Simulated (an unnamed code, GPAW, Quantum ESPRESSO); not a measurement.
# Bands by layer and vacuum level of monolayer ZrSeS, part 7 of 9

How far below the vacuum do the levels of monolayer ZrSeS lie, and where along the normal do they sit?

unnamed code, Quantum ESPRESSO 7.5 and GPAW 26.7.0; DFT, LDA, plane-wave PAW, default files, scalar-relativistic (the session's first sound run).

So far. Step 2 (The crystal that the slab is cut from): At this lattice the functional leaves a pressure of -4.4 GPa, which narrows the bands against the functional's own equilibrium. Step 4 (Bands by layer): The largest force component on a free atom is 0.107 eV/Å. The relaxation held a dispersion term that this run leaves out, so the two needn't agree; the term doesn't enter the levels.

### 9. Quantum ESPRESSO: bands

Level of this step: DFT, LDA, plane waves, ultrasoft GBRV pseudopotentials, scalar-relativistic (Quantum ESPRESSO).

The bands are solved at chosen points on the fixed potential, and their plane-wave coefficients give each state's share by layer.

Contents of bands.in:

```
&control
  calculation = 'bands'
  prefix = 'pes'
  outdir = './tmp'
  pseudo_dir = './pp'
  verbosity = 'high'
  tefield = .true.
  dipfield = .true.
/
&system
  ibrav = 0
  nat = 3
  ntyp = 3
  ecutwfc = 40.0
  ecutrho = 200.0
  occupations = 'smearing'
  nbnd = 20
  smearing = 'fd'
  degauss = 0.00147
  edir = 3
  emaxpos = 0.98
  eopreg = 0.04
  eamp = 0.0
/
&electrons
  conv_thr = 1.8e-08
  mixing_beta = 0.3
  electron_maxstep = 120
  mixing_mode = 'local-TF'
  diago_full_acc = .true.
/
ATOMIC_SPECIES
S 32.0600 s_lda_v1.4.uspp.F.UPF
Zr 91.2240 zr_lda_v1.uspp.F.UPF
Se 78.9710 se_lda_v1.uspp.F.UPF
CELL_PARAMETERS angstrom
 3.750023834 0.000000000 0.000000000
 -1.875011917 3.247615905 0.000000000
 0.000000000 0.000000000 17.997287894
ATOMIC_POSITIONS crystal
S 0.333333333 0.666666667 0.580424045
Zr 0.000000000 -0.000000000 0.506680378
Se 0.666666667 0.333333333 0.419396122
K_POINTS crystal
48
 0.33333333 0.33333333 0.00000000 1
 0.31666667 0.31666667 0.00000000 1
 0.30000000 0.30000000 0.00000000 1
 0.28333333 0.28333333 0.00000000 1
 0.26666667 0.26666667 0.00000000 1
 0.25000000 0.25000000 0.00000000 1
 ! [... 40 more points ...]
 0.36666667 0.26666667 0.00000000 1
 0.35000000 0.30000000 0.00000000 1
```

The run is started by

```sh
OMP_NUM_THREADS=1 mpirun -n 4 pw.x -nk 4 -in bands.in > bands.out
```

Output:

```text
[banner, memory and clock lines left out]
Program PWSCF v.7.5 starts

          URL

     Presently no symmetry can be used with electric field

     Atomic positions and unit cell read from directory:
     ./tmp/pes.save/

     G-vector sticks info

     bravais-lattice index     =            0
     lattice parameter (alat)  =       7.0865  a.u.
     unit-cell volume          =    1479.1164 (a.u.)^3
     number of atoms/cell      =            3
     number of atomic types    =            3
     number of electrons       =        24.00
     number of Kohn-Sham states=           20
     kinetic-energy cutoff     =      40.0000  Ry
     charge density cutoff     =     200.0000  Ry
     Exchange-correlation= SLA  PZ   NOGX NOGC
                           (   1   1   0   0   0   0   0)

     celldm(1)=   7.086518  celldm(2)=   0.000000  celldm(3)=   0.000000
     celldm(4)=   0.000000  celldm(5)=   0.000000  celldm(6)=   0.000000

     crystal axes: (cart. coord. in units of alat)
               a(1) = (   1.000000   0.000000   0.000000 )
               a(2) = (  -0.500000   0.866025   0.000000 )
               a(3) = (   0.000000   0.000000   4.799246 )

     reciprocal axes: (cart. coord. in units 2 pi/alat)
               b(1) = (  1.000000  0.577350 -0.000000 )
               b(2) = (  0.000000  1.154701  0.000000 )
               b(3) = (  0.000000 -0.000000  0.208366 )

     PseudoPot. # 1 for S  read from file:
     ./pp/s_lda_v1.4.uspp.F.UPF
     Pseudo is Ultrasoft + core correction, Zval =  6.0
     Generated by new atomic code, or converted to UPF format
     Using radial grid of  907 points,  6 beta functions with:
                l(1) =   0
                l(2) =   0
                l(3) =   1
                l(4) =   1
                l(5) =   2
                l(6) =   2
     Q(r) pseudized with  8 coefficients,  rinner =    1.300   1.300   1.300
                                                       1.300   1.300

     PseudoPot. # 2 for Zr read from file:
     ./pp/zr_lda_v1.uspp.F.UPF
     Pseudo is Ultrasoft + core correction, Zval = 12.0
     Generated by new atomic code, or converted to UPF format
     Using radial grid of  887 points,  6 beta functions with:
                l(1) =   0
                l(2) =   0
                l(3) =   1
                l(4) =   1
                l(5) =   2
                l(6) =   2
     Q(r) pseudized with  6 coefficients,  rinner =    1.200   1.200   1.200
                                                       1.200   1.200

     PseudoPot. # 3 for Se read from file:
     ./pp/se_lda_v1.uspp.F.UPF
     Pseudo is Ultrasoft + core correction, Zval =  6.0
     Generated by new atomic code, or converted to UPF format
     Using radial grid of  877 points,  6 beta functions with:
                l(1) =   0
                l(2) =   0
                l(3) =   1
                l(4) =   1
                l(5) =   2
                l(6) =   2
     Q(r) pseudized with  8 coefficients,  rinner =    1.300   1.300   1.300
                                                       1.300   1.300

     atomic species   valence    mass     pseudopotential
     S                 6.00    32.06000     S ( 1.00)
     Zr               12.00    91.22400     Zr( 1.00)
     Se                6.00    78.97100     Se( 1.00)

     No symmetry found

                                    s                        frac. trans.

      isym =  1     identity

 cryst.   s( 1) = (     1          0          0      )
                  (     0          1          0      )
                  (     0          0          1      )

 cart.    s( 1) = (  1.0000000  0.0000000  0.0000000 )
                  (  0.0000000  1.0000000  0.0000000 )
                  (  0.0000000  0.0000000  1.0000000 )

   Cartesian axes

     site n.     atom                  positions (alat units)
         1        S      tau(   1) = (  -0.0000000   0.5773503   2.7855979  )
         2        Zr     tau(   2) = (   0.0000000   0.0000000   2.4316839  )
         3        Se     tau(   3) = (   0.5000000   0.2886751   2.0127853  )

   Crystallographic axes

     site n.     atom                  positions (cryst. coord.)
         1        S      tau(   1) = (  0.3333333  0.6666667  0.5804240  )
         2        Zr     tau(   2) = (  0.0000000  0.0000000  0.5066804  )
         3        Se     tau(   3) = (  0.6666667  0.3333333  0.4193961  )

     number of k points=    48  Fermi-Dirac smearing, width (Ry)=  0.0015
                       cart. coord. in units 2pi/alat
        k(    1) = (   0.3333333   0.5773503   0.0000000), wk =   0.0416667
        k(    2) = (   0.3166667   0.5484828   0.0000000), wk =   0.0416667
        k(    3) = (   0.3000000   0.5196152   0.0000000), wk =   0.0416667
        k(    4) = (   0.2833333   0.4907477   0.0000000), wk =   0.0416667
        k(    5) = (   0.2666667   0.4618802   0.0000000), wk =   0.0416667
        k(    6) = (   0.2500000   0.4330127   0.0000000), wk =   0.0416667
        k(    7) = (   0.2333333   0.4041452   0.0000000), wk =   0.0416667
        k(    8) = (   0.2166667   0.3752777   0.0000000), wk =   0.0416667
        k(    9) = (   0.2000000   0.3464102   0.0000000), wk =   0.0416667
        k(   10) = (   0.1833333   0.3175426   0.0000000), wk =   0.0416667
        k(   11) = (   0.1666667   0.2886751   0.0000000), wk =   0.0416667
        k(   12) = (   0.1500000   0.2598076   0.0000000), wk =   0.0416667
        k(   13) = (   0.1333333   0.2309401   0.0000000), wk =   0.0416667
        k(   14) = (   0.1166667   0.2020726   0.0000000), wk =   0.0416667
        k(   15) = (   0.1000000   0.1732051   0.0000000), wk =   0.0416667
        k(   16) = (   0.0833333   0.1443376   0.0000000), wk =   0.0416667
[...]
cryst. coord.
[...]
k(   41) = (   0.4666667   0.0666667   0.0000000), wk =   0.0416667
        k(   42) = (   0.4500000   0.1000000   0.0000000), wk =   0.0416667
        k(   43) = (   0.4333333   0.1333333   0.0000000), wk =   0.0416667
        k(   44) = (   0.4166667   0.1666667   0.0000000), wk =   0.0416667
        k(   45) = (   0.4000000   0.2000000   0.0000000), wk =   0.0416667
        k(   46) = (   0.3833333   0.2333333   0.0000000), wk =   0.0416667
        k(   47) = (   0.3666667   0.2666667   0.0000000), wk =   0.0416667
        k(   48) = (   0.3500000   0.3000000   0.0000000), wk =   0.0416667

     Dense  grid:    70581 G-vectors     FFT dimensions: (  32,  32, 160)

     Smooth grid:    50675 G-vectors     FFT dimensions: (  30,  30, 144)

     The potential is recalculated from file :
     ./tmp/pes.save/charge-density

     negative rho (up, down):  6.300E-02 0.000E+00

     Adding external electric field

     Computed dipole along edir(3) :
        Elec. dipole          0.0227 Ry au,          0.0578 Debye
        Ion. dipole           0.0229 Ry au,          0.0581 Debye
        Dipole                0.0137 Ry au,          0.0349 Debye
        Dipole field          0.0001 Ry au,

        Potential amp.       -0.0076 Ry
        Total length         32.6495 bohr

     Starting wfcs are   21 randomized atomic wfcs

     Band Structure Calculation
     Davidson diagonalization with overlap

     Computing kpt #:     1  of    12 on this pool

     Computing kpt #:     2  of    12 on this pool

     Computing kpt #:     3  of    12 on this pool

     Computing kpt #:     4  of    12 on this pool

     Computing kpt #:     5  of    12 on this pool

     Computing kpt #:     6  of    12 on this pool

     Computing kpt #:     7  of    12 on this pool

     Computing kpt #:     8  of    12 on this pool

     Computing kpt #:     9  of    12 on this pool

     Computing kpt #:    10  of    12 on this pool

     Computing kpt #:    11  of    12 on this pool

     Computing kpt #:    12  of    12 on this pool

     ethr =  7.50E-11,  avg # of iterations = 81.3

     End of band structure calculation

          k = 0.3333 0.5774 0.0000 (  6387 PWs)   bands (ev):

   -50.8119 -28.9851 -28.9753 -28.8943 -13.5249 -13.4666  -5.4777  -5.2563
    -5.1862  -3.8531  -3.6865  -3.6081   0.0175   0.7484   1.0805   2.8782
     3.2062   6.1533   6.3913   6.6834

          k = 0.3167 0.5485 0.0000 (  6373 PWs)   bands (ev):

   -50.8120 -28.9921 -28.9672 -28.8945 -13.5327 -13.4639  -5.5215  -5.2965
    -5.0833  -3.8616  -3.7504  -3.5343   0.0150   0.7409   1.0829   2.8300
     3.2706   6.1244   6.3129   6.5540

          k = 0.3000 0.5196 0.0000 (  6361 PWs)   bands (ev):

   -50.8122 -29.0001 -28.9555 -28.8951 -13.5473 -13.4656  -5.6001  -5.3071
    -4.9414  -3.8888  -3.8248  -3.4244   0.0126   0.7182   1.0852   2.7404
     3.3999   6.0132   6.2033   6.4170

          k = 0.2833 0.4907 0.0000 (  6359 PWs)   bands (ev):

   -50.8126 -29.0056 -28.9435 -28.8961 -13.5622 -13.4797  -5.6613  -5.2998
    -4.8099  -3.9226  -3.8865  -3.3044   0.0103   0.6877   1.0806   2.6555
     3.5266   5.8442   6.1091   6.3226

          k = 0.2667 0.4619 0.0000 (  6355 PWs)   bands (ev):

   -50.8131 -29.0081 -28.9317 -28.8976 -13.5759 -13.5082  -5.6896  -5.2872
    -4.7038  -3.9674  -3.9171  -3.1763   0.0010   0.6569   1.0718   2.5830
     3.6110   5.6888   5.9859   6.2971

          k = 0.2500 0.4330 0.0000 (  6333 PWs)   bands (ev):

   -50.8138 -29.0073 -28.9206 -28.8992 -13.5911 -13.5481  -5.6827  -5.2736
    -4.6309  -4.0419  -3.8872  -3.0419  -0.0221   0.6245   1.0728   2.5178
     3.6234   5.5728   5.8509   6.3195

          k = 0.2333 0.4041 0.0000 (  6315 PWs)   bands (ev):

   -50.8147 -29.0032 -28.9117 -28.8996 -13.6300 -13.5764  -5.6449  -5.2578
    -4.5934  -4.1175  -3.8194  -2.9037  -0.0586   0.5803   1.0982   2.4550
     3.5507   5.4845   5.7193   6.3649

          k = 0.2167 0.3753 0.0000 (  6315 PWs)   bands (ev):

   -50.8157 -28.9958 -28.9096 -28.8941 -13.7004 -13.5835  -5.5867  -5.2322
    -4.5949  -4.1736  -3.7264  -2.7654  -0.1009   0.5193   1.1459   2.3969
     3.4034   5.3722   5.6075   6.3602

          k = 0.2000 0.3464 0.0000 (  6321 PWs)   bands (ev):

[...]
3.2068   5.2062   5.5033   6.1702

          k = 0.1833 0.3175 0.0000 (  6319 PWs)   bands (ev):

[...]
2.9887   5.0095   5.3687   5.9492

          k = 0.1667 0.2887 0.0000 (  6301 PWs)   bands (ev):

[...]
2.7735   4.8023   5.1996   5.7232

          k = 0.1500 0.2598 0.0000 (  6305 PWs)   bands (ev):

[...]
2.5830   4.5933   5.0120   5.4974

          k = 0.1333 0.2309 0.0000 (  6281 PWs)   bands (ev):

[...]
2.5688   4.3851   4.8206   5.2744

          k = 0.1167 0.2021 0.0000 (  6289 PWs)   bands (ev):

[...]
2.6925   4.1771   4.6347   5.0583

          k = 0.1000 0.1732 0.0000 (  6293 PWs)   bands (ev):

[...]
2.8191   3.9673   4.4595   4.8560

          k = 0.0833 0.1443 0.0000 (  6317 PWs)   bands (ev):

[...]
2.9387   3.7570   4.2985   4.6762

[...]
k = 0.4667 0.3464 0.0000 (  6324 PWs)   bands (ev):

[...]
3.8163   4.4731   4.8200   6.2660

          k = 0.4500 0.3753 0.0000 (  6336 PWs)   bands (ev):

[...]
3.8175   4.6647   4.9715   6.4217

          k = 0.4333 0.4041 0.0000 (  6335 PWs)   bands (ev):

[...]
3.7867   4.8893   5.1710   6.5698

          k = 0.4167 0.4330 0.0000 (  6339 PWs)   bands (ev):

[...]
3.7246   5.1384   5.4045   6.5931

          k = 0.4000 0.4619 0.0000 (  6335 PWs)   bands (ev):

   -50.8127 -29.0228 -28.9245 -28.8964 -13.6418 -13.4021  -5.9422  -5.2155
    -4.5263  -4.0166  -3.8074  -3.2646  -0.1940   0.8162   1.0793   2.7658
     3.6334   5.4066   5.6525   6.5593

          k = 0.3833 0.4907 0.0000 (  6351 PWs)   bands (ev):

   -50.8124 -29.0136 -28.9388 -28.8956 -13.6017 -13.4226  -5.8053  -5.2624
    -4.6962  -3.9383  -3.8514  -3.3428  -0.0893   0.7725   1.0843   2.7449
     3.5183   5.6866   5.8877   6.5367

          k = 0.3667 0.5196 0.0000 (  6375 PWs)   bands (ev):

   -50.8122 -29.0034 -28.9531 -28.8949 -13.5647 -13.4429  -5.6623  -5.2926
    -4.8901  -3.8754  -3.8337  -3.4356  -0.0213   0.7484   1.0858   2.7731
     3.3896   5.9569   6.0833   6.5449

          k = 0.3500 0.5485 0.0000 (  6377 PWs)   bands (ev):

   -50.8120 -28.9928 -28.9666 -28.8944 -13.5361 -13.4598  -5.5337  -5.2950
    -5.0722  -3.8591  -3.7527  -3.5355   0.0105   0.7452   1.0828   2.8357
     3.2676   6.1191   6.2792   6.5918

     XML data file, pseudopotentials, collected wavefunctions

```

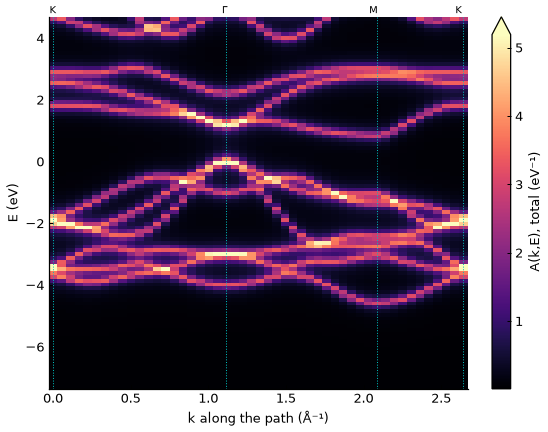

A(k,E), total over k along the path and E. Zero: valence-band maximum.

Peaks of A(k,E) at the labelled points: for each region the eleven nearest the zero at most, each over 6 % of that point's highest, and the highest may be left out; weight and spread sum the levels within three half widths or 0.3 eV, so near peaks share levels. Peaks of the spectral function, the first 40 of 88 rows:

```csv
point,weight on,E (eV),A (1/eV),weight near the peak,rms spread of levels (eV)
K,total,-3.66,4.116,3,0.124
K,total,-3.42,6.134,3,0.124
K,total,-2.02,4.643,3,0.102
K,total,-1.86,6.198,3,0.102
K,total,1.82,3.286,1,0
K,total,2.56,3.502,1,0
K,total,2.88,3.5,1,0
K,total,4.68,3.48,1,0
K,top,-3.68,2.281,1.126,0.115
K,top,-3.46,1.856,1.126,0.115
K,top,-2.04,1.741,0.842,0.118
K,top,-1.82,1.331,0.842,0.118
K,top,1.82,0.604,0.185,0
K,top,2.56,0.451,0.124,0
K,top,2.88,0.559,0.162,0
K,top,4.68,0.37,0.086,0
K,middle,-3.66,0.593,0.522,0.119
K,middle,-3.4,1.179,0.522,0.119
K,middle,-1.88,1.388,0.602,0.086
K,middle,1.82,1.648,0.503,0
K,middle,2.56,1.755,0.504,0
K,middle,2.88,1.692,0.483,0
K,middle,4.68,1.423,0.417,0
K,bottom,-3.4,2.132,0.739,0.041
K,bottom,-1.84,2.73,1.072,0.072
K,bottom,1.82,0.237,0.069,0
K,bottom,2.56,0.495,0.141,0
K,bottom,2.88,0.535,0.154,0
K,bottom,4.68,0.872,0.265,0
Γ,total,-4,3.252,1,0
Γ,total,-3.02,6.399,2,0
Γ,total,-1,3.277,1,0
Γ,total,0,6.461,2,0
Γ,total,1.2,6.435,2,0
Γ,total,2.22,3.259,1,0
Γ,top,-4,1.008,0.309,0
Γ,top,-3.02,2.304,0.722,0
Γ,top,-1,0.806,0.245,0
Γ,top,0,1.797,0.558,0
Γ,top,1.2,0.959,0.294,0
```

Levels are drawn here with a half width of 0.1 eV, so heights of A(k,E) don't compare between steps with other widths.

(Part 7 of 9 ends here.)

[Logs are printed without paths, hosts, clocks, repeated set-up lines and the standing remarks that a program may print on its own settings, such as how far it seeks lower states.]

[Hosts, paths, dates, database ids (printed as entryN), source tags and the programs' standing remarks are cut or masked in the printed files.]

[Maps of the electrostatic potential energy from the unnamed code leave out the sawtooth potential of an applied field or a dipole correction, so their vacuum need not be flat; work functions include it.]
